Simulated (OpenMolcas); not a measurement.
**Cu³⁺: multiconfigurational calculation**

- system: Cu³⁺, among 8 point charges of −1.6 e at 1.8 Å, cube (Oh), whose field is part of the energies.
- method: state-averaged CASSCF, active space 8 electrons in the shell 3d, basis ANO-RCC-VDZP, DKH2 scalar Hamiltonian, spin-orbit coupling by RASSI with atomic mean-field integrals (OpenMolcas)

Log (extracts):
```
--- SEWARD ---
Basis set label: CU.ANO-RCC...5S4P2D1F.

      Electronic valence basis set:
      ------------------
      Associated Effective Charge  29.000000 au
      Associated Actual Charge     29.000000 au
      Nuclear Model: Point charge

      Shell  nPrim  nBasis  Cartesian Spherical Contaminant
         s      21       5        X
         p      15       4        X
         d      10       2                 X
         f       6       1                 X
                  Relativistic Douglas-Kroll-Hess integrals:
                    - DKH order of Hamiltonian: 2
                    - DKH order of Properties : 0
                  Atomic mean-field integrals
--- RASSCF ---
Wave function specifications:
      -----------------------------

      Number of closed shell electrons          18
      Number of electrons in active shells       8
      Max number of holes in RAS1 space          0
      Max nr of electrons in RAS3 space          0
      Number of inactive orbitals                9
      Number of active orbitals                  5
      Number of secondary orbitals              20
      Spin quantum number                      1.0
      State symmetry                             1
Orbital specifications:
      -----------------------

      Symmetry species                           1   2
                                                ag  au
      Frozen orbitals                            0   0
      Inactive orbitals                          3   6
      Active orbitals                            5   0
      RAS1 orbitals                              0   0
      RAS2 orbitals                              5   0
      RAS3 orbitals                              0   0
      Secondary orbitals                         7  13
      Deleted orbitals                           0   0
      Number of basis functions                 15  19
      Number of CSFs                            10
      Number of root(s) required                10
      Iter CI   SX   CI       RASSCF       Energy    max ROT     max BLB   max BLB  Level Ln srch  Step   QN
          iter iter root      energy       change     param      element    value   shift minimum  type update
 Nr of preliminary CI iterations:   1
      Total energies have been shifted. Add                -1000.00 au
        1   1    6    0  -661.77472828    0.00E+00  -1.49E-01*   4  11 1  7.54E-01*  0.00   0.00    SX    NO
        2   1    6    0  -662.06912428   -2.94E-01*  7.12E-02    6  12 2  4.83E-01*  0.50   0.00    SX    NO
        3   1    6    0  -662.14845864   -7.93E-02* -4.32E-02    6  12 2 -2.13E-01*  0.16   0.00    SX    NO
        4   1    6    0  -662.16334551   -1.49E-02*  3.04E-02    6  12 2  1.53E-01*  0.36   0.00    SX    NO
        5   1    5    0  -662.17232892   -8.98E-03* -1.14E-02    6  12 2 -1.00E-01*  0.22   0.61    QN   YES
        6   1    5    0  -662.17864399   -6.32E-03* -2.05E-04    6  12 2 -3.03E-03*  0.27   1.02    QN   YES
        7   1    4    0  -662.17864703   -3.04E-06*  4.91E-05    6  12 2 -2.31E-04*  0.27   1.06    QN   YES
        8   1    3    0  -662.17864708   -4.44E-08*  1.70E-05    8  15 1 -6.16E-05   0.27   1.21    QN   YES
        9   1    3    0  -662.17864708   -2.34E-09   1.27E-06    4  10 2  8.30E-06   0.27   1.06    QN   YES
      Convergence after  9 iterations
       10   1    3    0  -662.17864708   -3.55E-11   1.27E-06    6  12 2  1.53E-06   0.27   1.06    QN   YES
      Natural orbitals and occupation numbers for root  1
      sym 1:   1.108643   1.108643   1.891357   1.891357   2.000000
      Natural orbitals and occupation numbers for root  2
      sym 1:   1.917035   1.082965   2.000000   1.082965   1.917035
      Natural orbitals and occupation numbers for root  3
      sym 1:   1.123776   1.876224   1.876224   1.123776   2.000000
::    RASSCF root number  1 Total energy:  -1662.21794196
::    RASSCF root number  2 Total energy:  -1662.21794196
::    RASSCF root number  3 Total energy:  -1662.21794196
::    RASSCF root number  4 Total energy:  -1662.20571030
::    RASSCF root number  5 Total energy:  -1662.20571030
::    RASSCF root number  6 Total energy:  -1662.20571030
::    RASSCF root number  7 Total energy:  -1662.19061902
::    RASSCF root number  8 Total energy:  -1662.10829833
::    RASSCF root number  9 Total energy:  -1662.10829833
::    RASSCF root number 10 Total energy:  -1662.10829833
--- RASSCF ---
Wave function specifications:
      -----------------------------

      Number of closed shell electrons          18
      Number of electrons in active shells       8
      Max number of holes in RAS1 space          0
      Max nr of electrons in RAS3 space          0
      Number of inactive orbitals                9
      Number of active orbitals                  5
      Number of secondary orbitals              20
      Spin quantum number                      0.0
      State symmetry                             1
Orbital specifications:
      -----------------------

      Symmetry species                           1   2
                                                ag  au
      Frozen orbitals                            0   0
      Inactive orbitals                          3   6
      Active orbitals                            5   0
      RAS1 orbitals                              0   0
      RAS2 orbitals                              5   0
      RAS3 orbitals                              0   0
      Secondary orbitals                         7  13
      Deleted orbitals                           0   0
      Number of basis functions                 15  19
      Number of CSFs                            15
      Number of root(s) required                15
      Iter CI   SX   CI       RASSCF       Energy    max ROT     max BLB   max BLB  Level Ln srch  Step   QN
          iter iter root      energy       change     param      element    value   shift minimum  type update
 Nr of preliminary CI iterations:   1
      Total energies have been shifted. Add                -1000.00 au
        1   1    3    0  -662.08210067    0.00E+00   2.96E-03    4  11 1 -1.26E-02*  0.27   0.00    SX    NO
        2   1    5    0  -662.08220132   -1.01E-04* -1.46E-03    6  10 2 -9.98E-03*  0.26   0.00    SX    NO
        3   1    5    0  -662.08222421   -2.29E-05*  1.13E-03    6  10 2  5.10E-03*  0.27   0.00    SX    NO
        4   1    5    0  -662.08223449   -1.03E-05* -7.64E-04    6  10 2 -3.90E-03*  0.26   0.00    SX    NO
        5   1    5    0  -662.08223940   -4.91E-06* -3.14E-04    6  10 2  2.65E-03*  0.26   0.59    LS   YES
        6   1    3    0  -662.08224405   -4.65E-06*  3.83E-06    6  10 2 -3.75E-05   0.26   1.00    QN   YES
        7   1    3    0  -662.08224405   -1.01E-09   8.87E-07    6  10 2 -8.08E-06   0.26   1.25    QN   YES
      Convergence after  7 iterations
        8   1    3    0  -662.08224405   -4.07E-11   8.87E-07    8  15 1  1.01E-07   0.26   1.25    QN   YES
      Natural orbitals and occupation numbers for root  1
      sym 1:   1.999834   1.642974   1.362645   1.382923   1.611624
      Natural orbitals and occupation numbers for root  2
      sym 1:   1.366699   1.379558   1.999934   1.636832   1.616977
      Natural orbitals and occupation numbers for root  3
      sym 1:   1.572952   1.425230   1.574996   1.426821   2.000000
::    RASSCF root number  1 Total energy:  -1662.13007371
::    RASSCF root number  2 Total energy:  -1662.13007371
::    RASSCF root number  3 Total energy:  -1662.13007371
::    RASSCF root number  4 Total energy:  -1662.12501321
::    RASSCF root number  5 Total energy:  -1662.12501321
::    RASSCF root number  6 Total energy:  -1662.08331822
::    RASSCF root number  7 Total energy:  -1662.08331822
::    RASSCF root number  8 Total energy:  -1662.08331822
::    RASSCF root number  9 Total energy:  -1662.07677942
::    RASSCF root number 10 Total energy:  -1662.07677942
::    RASSCF root number 11 Total energy:  -1662.07677942
::    RASSCF root number 12 Total energy:  -1662.07473453
::    RASSCF root number 13 Total energy:  -1662.07470540
::    RASSCF root number 14 Total energy:  -1662.07470540
::    RASSCF root number 15 Total energy:  -1661.88897501
--- RASSI ---
SPIN-FREE ENERGIES:
  (Shifted by EMIN (a.u.) =      -1662.2179419629)

 SF State       Relative EMIN(au)   Rel lowest level(eV)    D:o, cm**(-1)      L_eff

     1             0.0000000000        0.0000000000              0.0000         3.0
     2             0.0000000000        0.0000000000              0.0000         3.0
     3             0.0000000000        0.0000000000              0.0000         3.0
     4             0.0122316636        0.3328405224           2684.5399         3.0
     5             0.0122316636        0.3328405224           2684.5399         3.0
     6             0.0122316636        0.3328405224           2684.5399         3.0
     7             0.0273229387        0.7434950389           5996.6919         3.0
    11             0.0878682500        2.3910168889          19284.8518         2.1
    12             0.0878682500        2.3910168889          19284.8518         2.1
    13             0.0878682500        2.3910168889          19284.8518         2.1
    14             0.0929287502        2.5287201153          20395.5032         2.2
    15             0.0929287502        2.5287201153          20395.5032         2.2
    10             0.1096436331        2.9835552485          24063.9959         1.0
     8             0.1096436331        2.9835552485          24063.9959         1.0
     9             0.1096436331        2.9835552485          24063.9959         1.0
    16             0.1346237478        3.6632988002          29546.4974         4.0
    17             0.1346237478        3.6632988002          29546.4974         4.0
    18             0.1346237478        3.6632988002          29546.4974         4.0
    19             0.1411625442        3.8412285127          30981.5973         4.0
    20             0.1411625442        3.8412285127          30981.5973         4.0
    21             0.1411625442        3.8412285127          30981.5973         4.0
    22             0.1432074342        3.8968728064          31430.3988         4.0
    23             0.1432365618        3.8976654082          31436.7916         3.9
    24             0.1432365618        3.8976654082          31436.7916         3.9
    25             0.3289669547        8.9516468660          72199.9011         0.1
     Dipole printing threshold changed to   1.00000000E+00
Eigenvalues of complex Hamiltonian:
   -----------------------------------
  (Shifted by EMIN (a.u.) =      -1662.2179419629)

 SO State       Relative EMIN(au)   Rel lowest level(eV)    D:o, cm**(-1)     J-value

     1            -0.0065983399        0.0000000000              0.0000         3.2
     2            -0.0044632913        0.0580976326            468.5890         3.5
     3            -0.0044632913        0.0580976326            468.5890         2.2
     4            -0.0044632913        0.0580976326            468.5890         3.4
     5            -0.0012275231        0.1461473699           1178.7580         3.1
     6            -0.0012275231        0.1461473699           1178.7580         2.9
     7             0.0014594964        0.2192648950           1768.4906         2.7
     8             0.0014594964        0.2192648950           1768.4906         2.6
     9             0.0014594964        0.2192648950           1768.4906         2.6
    10             0.0122369987        0.5125356730           4133.8790         2.8
    11             0.0122369987        0.5125356730           4133.8790         2.3
    12             0.0122369987        0.5125356730           4133.8790         2.3
    13             0.0123095689        0.5145104093           4149.8063         2.5
    14             0.0123095689        0.5145104093           4149.8063         2.6
    15             0.0123095689        0.5145104093           4149.8063         2.5
    16             0.0144156566        0.5718199756           4612.0391         2.4
    17             0.0149747589        0.5870339244           4734.7479         1.7
    18             0.0149747589        0.5870339244           4734.7479         2.0
    19             0.0292629536        0.9758355082           7870.6442         2.2
    20             0.0292629536        0.9758355082           7870.6442         2.0
    21             0.0292629536        0.9758355082           7870.6442         2.2
    22             0.0868406884        2.5426054906          20507.4963         1.1
    23             0.0868406884        2.5426054906          20507.4963         1.8
    24             0.0868406884        2.5426054906          20507.4963         1.8
    25             0.0910180037        2.6562760295          21424.3110         1.4
    26             0.0910180037        2.6562760295          21424.3110         2.0
    27             0.1091966099        3.1509411056          25414.0539         1.8
    28             0.1091966099        3.1509411056          25414.0539         1.8
    29             0.1091966099        3.1509411056          25414.0539         1.0
    30             0.1098053328        3.1675052986          25547.6532         2.0
    31             0.1098053328        3.1675052986          25547.6532         1.1
    32             0.1117857975        3.2213964879          25982.3149         1.0
    33             0.1117857975        3.2213964879          25982.3149         0.6
    34             0.1117857975        3.2213964879          25982.3149         0.6
    35             0.1134099380        3.2655916042          26338.7726         0.0
    36             0.1348049090        3.8477784225          31034.4259         3.0
    37             0.1348049090        3.8477784225          31034.4259         3.5
    38             0.1348049090        3.8477784225          31034.4259         3.0
    39             0.1412943429        4.0243649162          32458.6921         3.8
    40             0.1412943429        4.0243649162          32458.6921         1.6
    41             0.1412943429        4.0243649162          32458.6921         3.8
Weights of the five most important spin-orbit-free states for each spin-orbit state.

 SO State  Total energy (au)           Spin-free states, spin, and weights
 -------------------------------------------------------------------------------------------------------
    1        -0.006598       1 1.0  0.3330    3 1.0  0.3330    2 1.0  0.3330   22 0.0  0.0008    8 1.0  0.0000
    2        -0.004463       3 1.0  0.4513    2 1.0  0.4450    1 1.0  0.0341    5 1.0  0.0332    4 1.0  0.0281
    3        -0.004463       1 1.0  0.4504    3 1.0  0.4496    6 1.0  0.0368    2 1.0  0.0305    4 1.0  0.0282
    4        -0.004463       2 1.0  0.4550    1 1.0  0.4459    5 1.0  0.0318    3 1.0  0.0296    6 1.0  0.0244
    5        -0.001228       3 1.0  0.4691    2 1.0  0.1760    5 1.0  0.1153    6 1.0  0.1124    1 1.0  0.1000
    6        -0.001228       1 1.0  0.3967    2 1.0  0.3207    4 1.0  0.1432    6 1.0  0.0564    5 1.0  0.0535
    7         0.001459       3 1.0  0.4187    1 1.0  0.4028    6 1.0  0.0646    4 1.0  0.0641    2 1.0  0.0350
    8         0.001459       3 1.0  0.4318    2 1.0  0.3942    5 1.0  0.0638    4 1.0  0.0521    1 1.0  0.0305
    9         0.001459       2 1.0  0.4273    1 1.0  0.4232    5 1.0  0.0648    6 1.0  0.0514    4 1.0  0.0181
   10         0.012237       4 1.0  0.4608    6 1.0  0.4565    1 1.0  0.0330    3 1.0  0.0329    5 1.0  0.0135
   11         0.012237       5 1.0  0.4795    6 1.0  0.4450    2 1.0  0.0317    1 1.0  0.0289    3 1.0  0.0084
   12         0.012237       4 1.0  0.4637    5 1.0  0.4378    2 1.0  0.0342    6 1.0  0.0294    3 1.0  0.0277
```

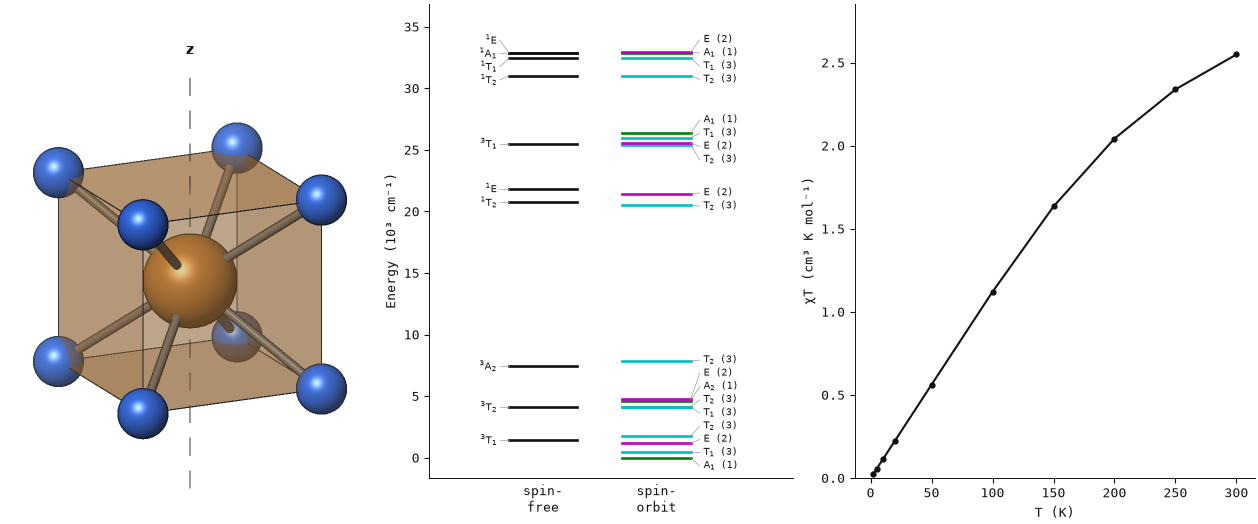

Fig. 1: Cu³⁺ (3d⁸) among 8 point charges of −1.6 e at 1.8 Å, arranged as: cube (Oh), with its levels and susceptibility. Labels give the representation in O, Td, D4 or D3 as the site allows (double group for half-integer spin) where it could be assigned and, in brackets, the degeneracy; spin-free states, where drawn, share the zero of the spin-orbit levels. Powder susceptibility by Van Vleck's formula. The ground level is A₁, non-degenerate, 100 % from states of spin multiplicity 3. The next level lies at 469 cm⁻¹ (T₁). The lowest spin-free state is ³T₁, from the free-ion F term; of the same spin there follow at 2,680 cm⁻¹ (³T₂), 6,000 cm⁻¹ (³A₂) and 24,100 cm⁻¹ (³T₁) above it. A ligand-field fit to the spin-free states gives |10Dq| = 3,170 cm⁻¹, B = 1,460 and C = 5,420 cm⁻¹ (rms misfit 70 cm⁻¹). χT is 0.0225 cm³ K mol⁻¹ at 2 K and 2.55 at 300 K, an effective moment of 4.52 μB.

Input:
```
&GATEWAY
Coord
1

Cu 0.0 0.0 0.0
Basis=ANO-RCC-VDZP
Group=XYZ
NoMove
AngMom=0.0 0.0 0.0
AMFI
XField
4 Angstrom 0
1.039230 1.039230 1.039230 -1.600000
1.039230 1.039230 -1.039230 -1.600000
1.039230 -1.039230 1.039230 -1.600000
1.039230 -1.039230 -1.039230 -1.600000
&SEWARD
&RASSCF
FileOrb=start.orb
Symmetry=1
Spin=3
nActEl=8 0 0
Inactive=3 6
Ras2=5 0
CIRoot=10 10 1
SDav=10
CIMx=300
Iter=120 100
PrWF=0.3
OrbListing=Nothing
MaxOrb=0
>>> COPY $Project.JobIph JOB001
&RASSCF
FileOrb=start.orb
Symmetry=1
Spin=1
nActEl=8 0 0
Inactive=3 6
Ras2=5 0
CIRoot=15 15 1
SDav=15
CIMx=300
Iter=120 100
PrWF=0.3
OrbListing=Nothing
MaxOrb=0
>>> COPY $Project.JobIph JOB002
&RASSI
NrOfJobIphs=2 10 15
1 2 3 4 5 6 7 8 9 10
1 2 3 4 5 6 7 8 9 10 11 12 13 14 15
IphNames
JOB001
JOB002
EJob
SpinOrbit
DIPRint=1.0
SOCoupling=1000.0
Subsets=2
Property=9
'ANGMOM' 1 'ANGMOM' 2 'ANGMOM' 3 'MLTPL  1' 1 'MLTPL  1' 2 'MLTPL  1' 3
'AMFI' 1 'AMFI' 2 'AMFI' 3
SOProperty=3
'ANGMOM' 1 'ANGMOM' 2 'ANGMOM' 3
```

The file start.orb holds starting orbitals from an earlier step. A driver script formed the levels outside the program, from RASSI's spin-orbit matrix and the active-space energies, averaged over the components of each term or state.

Run as:
```bash
OMP_NUM_THREADS=1 MOLCAS_MEM=1689 MOLCAS_PROJECT=a pymolcas a.inp > a.log  # once for each step of the input, in one work folder
```

Key numbers:

| quantity | value |
| --- | --- |
| outcome | converged |
| energy of the lowest spin-free term | −1662.21794 hartree |
| energy of the lowest spin-orbit level | −1662.22454 hartree |
| largest spread among components of a term | 0.0 cm⁻¹ |
| hardware | 1 thread of Arm Neoverse V1, 24 GiB of memory available, shared host |
| wall time | 5.2 s |

Remarks:

Without dynamic correlation the splittings between terms come out too large, often by 20 to 50 %. To bear in mind: point charges lack covalency, field too small at true ligand charges.
